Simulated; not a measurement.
# Ionisation of Ho³⁺: one atom, several choices of relativity

Aim: the ionisation energy of Ho³⁺ ([Xe] 4f10) to Ho⁴⁺ ([Xe] 4f9) for each choice of relativity, and which comes nearest the tabulated value.

Program: a radial shooting solver on a logarithmic mesh, Libxc functionals. Level of theory: Kohn-Sham, PBE, spin-unpolarised, spherical densities. These are calculated values, not measurements, unless marked.

**1. The atom as given**

| Property | Result |
| --- | --- |
| element | holmium (Z = 67) |
| charge | +3 |
| electrons | 64 |
| configuration | [Xe] 4f10 |
| ion | Ho⁴⁺, [Xe] 4f9 |
| choices | non-relativistic; scalar-relativistic; Dirac, 2j+1 shares; Dirac, low j first; scalar-relativistic, finite nucleus; Dirac, 2j+1 shares, finite nucleus; Dirac, c × 1.5; Dirac, c × 0.85; Dirac, c × 2 |

In the logs a row gives level, spin channel, occupation and eigenvalue; Etot, Ekin, Encl (electron-nucleus), Eh (Hartree) and Exc are energies, all in hartree; err is the last residual, it the number of iterations.

**2. non-relativistic: Ho³⁺**

Settings of this run:

```text
Z 67
configuration [Xe] 4f10 6s0 5d0
relativity non-relativistic
functional pbe,pbe
spin unpolarised
nucleus point
```

What it wrote:

```text
1s      1   2.0000       -1904.85554333
2s      1   2.0000        -307.18272041
2p      1   6.0000        -293.02282787
3s      1   2.0000         -69.10561666
3p      1   6.0000         -62.72247498
3d      1  10.0000         -50.82995860
4s      1   2.0000         -14.26338189
4p      1   6.0000         -11.71514985
4d      1  10.0000          -7.14200764
4f      1  10.0000          -1.45778294
5s      1   2.0000          -2.64272555
5p      1   6.0000          -1.94531749
6s      1   0.0000          -0.80723763
5d      1   0.0000          -0.94148781
Etot -12066.939519562227
Ekin 12063.520163686622
Encl -28612.329186002215
Eh 4739.798450831404
Exc -257.9289480780384
err 5.560484186962528e-09
it 15
```

The top filled level is 4f, -39.668 eV.

Radial moments (bohr):

| level | occupation | energy (eV) | <r> | outermost maximum (interpolated) | 90 % within | nodes |
| --- | --- | --- | --- | --- | --- | --- |
| 4s | 2 | -388.13 | 0.5550 | 0.517 | 0.796 | 3 |
| 4p | 6 | -318.79 | 0.5666 | 0.521 | 0.823 | 2 |
| 4d | 10 | -194.34 | 0.5958 | 0.524 | 0.894 | 1 |
| 5s | 2 | -71.912 | 1.344 | 1.21 | 1.93 | 4 |
| 5p | 6 | -52.935 | 1.496 | 1.31 | 2.18 | 3 |
| 4f | 10 | -39.668 | 0.7541 | 0.510 | 1.28 | 0 |
| 5d | 0 | -25.619 | 2.066 | 1.71 | 3.12 | 2 |
| 6s | 0 | -21.966 | 3.151 | 2.93 | 4.45 | 5 |

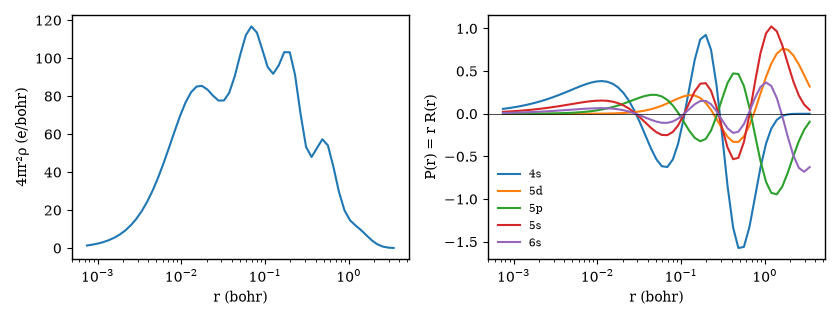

Left: shells in the radial density. Right: radial functions of the outer levels.

**3. non-relativistic: Ho⁴⁺**

Settings of this run:

```text
Z 67
configuration [Xe] 4f9
relativity non-relativistic
functional pbe,pbe
spin unpolarised
nucleus point
```

What it wrote:

```text
1s      1   2.0000       -1905.67323833
2s      1   2.0000        -308.02982285
2p      1   6.0000        -293.86420119
3s      1   2.0000         -69.98668456
3p      1   6.0000         -63.60214403
3d      1  10.0000         -51.70605342
4s      1   2.0000         -15.10235031
4p      1   6.0000         -12.55013284
4d      1  10.0000          -7.96766695
4f      1   9.0000          -2.24457731
5s      1   2.0000          -3.25807535
5p      1   6.0000          -2.52798699
Etot -12065.095385738467
Ekin 12061.72071959627
Encl -28558.006646260703
Eh 4688.176839214402
Exc -256.9862982884349
err 6.717788638633965e-09
it 14
```

Δ-SCF with non-relativistic: 50.181 eV.

**4. scalar-relativistic: Ho³⁺**

Settings of this run:

```text
Z 67
configuration [Xe] 4f10 6s0 5d0
relativity scalar-relativistic
functional pbe,pbe
spin unpolarised
nucleus point
c 137.035999084
```

What it wrote:

```text
1s      1   2.0000       -2040.81760463
2s      1   2.0000        -342.36721458
2p      1   6.0000        -303.41556739
3s      1   2.0000         -77.42841498
3p      1   6.0000         -65.52792564
3d      1  10.0000         -50.43833976
4s      1   2.0000         -16.27284249
4p      1   6.0000         -12.35306848
4d      1  10.0000          -7.05960718
4f      1  10.0000          -1.28951756
5s      1   2.0000          -2.94494947
5p      1   6.0000          -2.00300362
6s      1   0.0000          -0.85952349
5d      1   0.0000          -0.91599375
Etot -12614.727939771377
Ekin 13644.582067538455
Encl -30840.274010109708
Eh 4850.191308120465
Exc -269.22730532058756
err 1.1049332771732422e-08
it 14
```

The top filled level is 4f, -35.090 eV.

**5. scalar-relativistic: Ho⁴⁺**

Settings of this run:

```text
Z 67
configuration [Xe] 4f9
relativity scalar-relativistic
functional pbe,pbe
spin unpolarised
nucleus point
c 137.035999084
```

What it wrote:

```text
1s      1   2.0000       -2041.59997495
2s      1   2.0000        -343.17480319
2p      1   6.0000        -304.21967371
3s      1   2.0000         -78.26864613
3p      1   6.0000         -66.36746517
3d      1  10.0000         -51.27509986
4s      1   2.0000         -17.08917536
4p      1   6.0000         -13.16177755
4d      1  10.0000          -7.85655132
4f      1   9.0000          -2.04475846
5s      1   2.0000          -3.57398981
5p      1   6.0000          -2.58807948
Etot -12613.06670942729
Ekin 13643.15907799354
Encl -30788.30848208904
Eh 4800.424791848601
Exc -268.3420971803895
err 4.003988696721374e-09
it 14
```

Δ-SCF with scalar-relativistic: 45.204 eV.

**6. Dirac, 2j+1 shares: Ho³⁺**

Settings of this run:

```text
Z 67
configuration [Xe] 4f10 6s0 5d0
relativity Dirac
functional pbe,pbe
spin unpolarised
j_filling average
nucleus point
c 137.035999084
```

What it wrote:

```text
1s1/2   1   2.0000       -2038.46211649
2s1/2   1   2.0000        -341.78018170
2p1/2   1   2.0000        -325.32295229
2p3/2   1   4.0000        -293.83104189
3s1/2   1   2.0000         -77.29373183
3p1/2   1   2.0000         -70.10080560
3p3/2   1   4.0000         -63.52357284
3d3/2   1   4.0000         -51.20463067
3d5/2   1   6.0000         -49.76797742
4s1/2   1   2.0000         -16.24491722
4p1/2   1   2.0000         -13.38844901
4p3/2   1   4.0000         -11.90924372
4d3/2   1   4.0000          -7.20818151
4d5/2   1   6.0000          -6.93899949
4f5/2   1   4.2857          -1.30928525
4f7/2   1   5.7143          -1.27073697
5s1/2   1   2.0000          -2.94020598
5p1/2   1   2.0000          -2.14528882
5p3/2   1   4.0000          -1.94287915
6s1/2   1   0.0000          -0.85904337
5d3/2   1   0.0000          -0.92632367
5d5/2   1   0.0000          -0.90781382
Etot -12626.841854615814
Ekin 13896.427324168453
Encl -31115.635085847556
Eh 4863.147492186053
Exc -270.7815851227633
err 1.1855029203976883e-08
it 14
```

Highest occupied level: 4f7/2 at -34.579 eV.

**7. Dirac, 2j+1 shares: Ho⁴⁺**

Settings, as their differences from step 6:

```diff
@@ -1,3 +1,3 @@
 Z 67
-configuration [Xe] 4f10 6s0 5d0
+configuration [Xe] 4f9
 relativity Dirac
```

What it wrote:

```text
1s1/2   1   2.0000       -2039.24163932
2s1/2   1   2.0000        -342.58601082
2p1/2   1   2.0000        -326.12334554
2p3/2   1   4.0000        -294.63410665
3s1/2   1   2.0000         -78.13274062
3p1/2   1   2.0000         -70.93812611
3p3/2   1   4.0000         -64.36225630
3d3/2   1   4.0000         -52.03976257
3d5/2   1   6.0000         -50.60375565
4s1/2   1   2.0000         -17.06028742
4p1/2   1   2.0000         -14.20092515
4p3/2   1   4.0000         -12.71488845
4d3/2   1   4.0000          -8.00570683
4d5/2   1   6.0000          -7.73400749
4f5/2   1   3.8571          -2.06515889
4f7/2   1   5.1429          -2.02403654
5s1/2   1   2.0000          -3.56866356
5p1/2   1   2.0000          -2.74350125
5p3/2   1   4.0000          -2.52158376
Etot -12625.184890339604
Ekin 13895.184242286843
Encl -31063.921096730162
Eh 4813.451312341254
Exc -269.899348237539
err 4.5739101799678284e-09
it 14
```

Δ-SCF with Dirac, 2j+1 shares: 45.088 eV.

**8. Dirac, low j first: Ho³⁺**

Settings of this run:

```text
Z 67
configuration [Xe] 4f10 6s0 5d0
relativity Dirac
functional pbe,pbe
spin unpolarised
j_filling energy
nucleus point
c 137.035999084
```

What it wrote:

```text
1s1/2   1   2.0000       -2038.45084206
2s1/2   1   2.0000        -341.76795719
2p1/2   1   2.0000        -325.31092928
2p3/2   1   4.0000        -293.81892403
3s1/2   1   2.0000         -77.28175853
3p1/2   1   2.0000         -70.08873369
3p3/2   1   4.0000         -63.51169502
3d3/2   1   4.0000         -51.19240142
3d5/2   1   6.0000         -49.75578584
4s1/2   1   2.0000         -16.23831164
4p1/2   1   2.0000         -13.38198007
4p3/2   1   4.0000         -11.90322670
4d3/2   1   4.0000          -7.20247956
4d5/2   1   6.0000          -6.93343540
4f5/2   1   6.0000          -1.30485448
4f7/2   1   4.0000          -1.26639546
5s1/2   1   2.0000          -2.93890728
5p1/2   1   2.0000          -2.14427009
5p3/2   1   4.0000          -1.94201046
6s1/2   1   0.0000          -0.85884917
5d3/2   1   0.0000          -0.92594721
5d5/2   1   0.0000          -0.90745559
Etot -12626.907860921208
Ekin 13896.612842148235
Encl -31116.372626786004
Eh 4863.647889353921
Exc -270.79596563736004
err 1.1713270327783429e-08
it 14
```

The top filled level is 4f7/2, -34.460 eV.

**9. Dirac, low j first: Ho⁴⁺**

Settings, as their differences from step 8:

```diff
@@ -1,3 +1,3 @@
 Z 67
-configuration [Xe] 4f10 6s0 5d0
+configuration [Xe] 4f9
 relativity Dirac
```

What it wrote:

```text
1s1/2   1   2.0000       -2039.22720225
2s1/2   1   2.0000        -342.57036201
2p1/2   1   2.0000        -326.10795288
2p3/2   1   4.0000        -294.61859361
3s1/2   1   2.0000         -78.11752446
3p1/2   1   2.0000         -70.92277292
3p3/2   1   4.0000         -64.34716717
3d3/2   1   4.0000         -52.02419113
3d5/2   1   6.0000         -50.58823657
4s1/2   1   2.0000         -17.05217129
4p1/2   1   2.0000         -14.19297954
4p3/2   1   4.0000         -12.70752304
4d3/2   1   4.0000          -7.99872198
4d5/2   1   6.0000          -7.72719738
4f5/2   1   6.0000          -2.05952086
4f7/2   1   3.0000          -2.01849991
5s1/2   1   2.0000          -3.56711461
5p1/2   1   2.0000          -2.74226175
5p3/2   1   4.0000          -2.52051694
Etot -12625.272901042481
Ekin 13895.432322615605
Encl -31064.86555046142
Eh 4814.077883080816
Exc -269.91755627747955
err 4.5735188921297774e-09
it 14
```

Dirac, low j first gives an ionisation energy of 44.490 eV.

**10. scalar-relativistic, finite nucleus: Ho³⁺**

Settings of this run:

```text
Z 67
configuration [Xe] 4f10 6s0 5d0
relativity scalar-relativistic
functional pbe,pbe
spin unpolarised
nucleus finite rms 5.2022 fm
c 137.035999084
```

What it wrote:

```text
1s      1   2.0000       -2040.32554575
2s      1   2.0000        -342.30195133
2p      1   6.0000        -303.41846627
3s      1   2.0000         -77.41433916
3p      1   6.0000         -65.52868269
3d      1  10.0000         -50.43898599
4s      1   2.0000         -16.26946821
4p      1   6.0000         -12.35325475
4d      1  10.0000          -7.05974420
4f      1  10.0000          -1.28958561
5s      1   2.0000          -2.94439680
5p      1   6.0000          -2.00304056
6s      1   0.0000          -0.85942707
5d      1   0.0000          -0.91600833
Etot -12613.541413581524
Ekin 13639.03897966383
Encl -30833.48926579055
Eh 4850.11991548276
Exc -269.211042937562
err 2.8225524727210338e-09
it 15
```

The top filled level is 4f, -35.091 eV.

**11. scalar-relativistic, finite nucleus: Ho⁴⁺**

Settings, as their differences from step 10:

```diff
@@ -1,3 +1,3 @@
 Z 67
-configuration [Xe] 4f10 6s0 5d0
+configuration [Xe] 4f9
 relativity scalar-relativistic
```

What it wrote:

```text
1s      1   2.0000       -2041.10793499
2s      1   2.0000        -343.10956285
2p      1   6.0000        -304.22259079
3s      1   2.0000         -78.25459259
3p      1   6.0000         -66.36824213
3d      1  10.0000         -51.27576588
4s      1   2.0000         -17.08580663
4p      1   6.0000         -13.16198063
4d      1  10.0000          -7.85670450
4f      1   9.0000          -2.04484273
5s      1   2.0000          -3.57341012
5p      1   6.0000          -2.58812410
Etot -12611.880107283934
Ekin 13637.615678320932
Encl -30781.522395438475
Eh 4800.3524155816785
Exc -268.3258057480708
err 5.289264931350452e-09
it 15
```

Δ-SCF with scalar-relativistic, finite nucleus: 45.206 eV.

(Continued in part 2 of 2.)

Run times: 18 timed runs behind this took 0.15 to 0.25 s of wall time each (median 0.21 s), on one thread (processor not recorded).
